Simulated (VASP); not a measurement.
# Vibrational modes of IrO₂

IrO₂ (space group P4₂/mnm, No. 136). Drawn is one of the zone-centre modes. The arrows give direction and relative size of each atom's displacement. Modes computed with PBEsol+D3(BJ) in VASP, at the computed lattice constants.

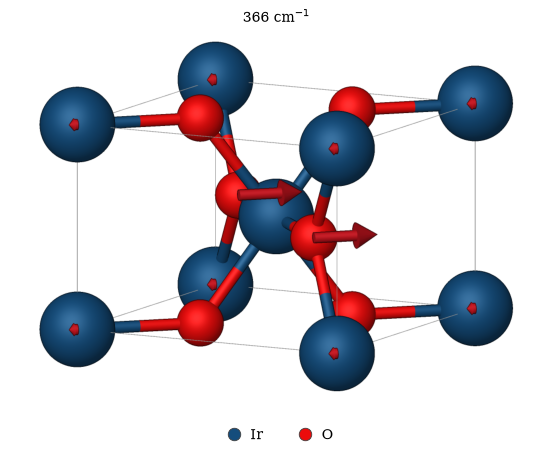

The mode at 366 cm⁻¹ is twofold, so the motion can also point elsewhere; in it O has 90 % of the kinetic energy.

The run (VASP, finite displacements, PBEsol+D3(BJ), IrO2, 6 atoms, k-mesh 8×8×12, cutoff 520 eV) took 7.8 min on 8 MPI ranks of AMD EPYC 7R43 (Zen 3), shared host.
